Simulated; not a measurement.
# Electron–phonon coupling of LuAl₂ on finer and finer meshes

LuAl₂ (space group Fd3̄m, No. 227), with a = 7.673 Å. Computed with PBEsol. λ is the coupling constant of electrons and phonons, and the mesh of the coupling is the one on which the scattering of electrons was summed.

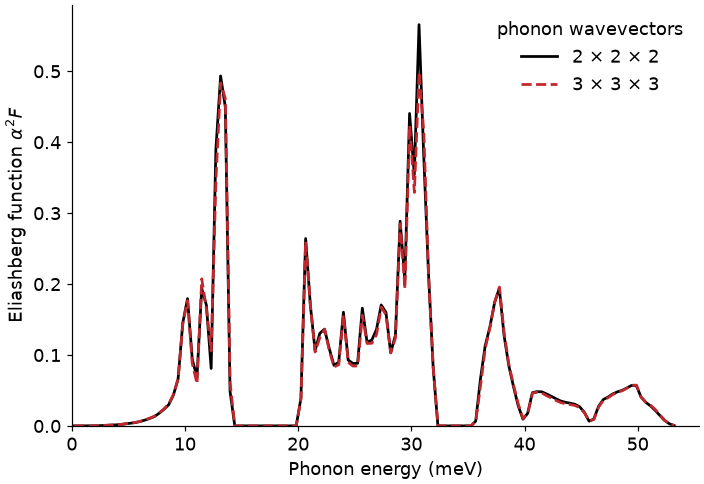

| phonon wavevectors | k-points | mesh of the coupling | λ | resistivity at 300 K (μΩ cm) |
| --- | --- | --- | --- | --- |
| 2 × 2 × 2 | 6 × 6 × 6 | 12 × 12 × 12 | 0.387 | 24.4 |
| 3 × 3 × 3 | 9 × 9 × 9 | 12 × 12 × 12 | 0.380 | 24.0 |

From the coarser to the finer set of meshes λ goes from 0.387 to 0.380, a change of 1.6 %. The mesh of the coupling stays the same; phonon wavevectors and k-points change. Halving the mesh of the coupling within the last run changes λ by 3 %, so it is settled no better than that. How far the last value still is from that of endlessly fine meshes can't be read off these runs.

Whether LuAl₂ takes this structure at room conditions isn't tested here.

Measured cost of the runs behind these results (DFPT phonons and electron-phonon coupling, PBEsol, LuAl2, 6 atoms, cutoff 420 eV, dense mesh 12×12×12), all on 1 × NVIDIA GB200 with 16 threads of Arm Neoverse V2, shared host:

| k-mesh | q-mesh | wall time |
| --- | --- | --- |
| 6×6×6 | 2×2×2 | 31 s |
| 9×9×9 | 3×3×3 | 59 s |
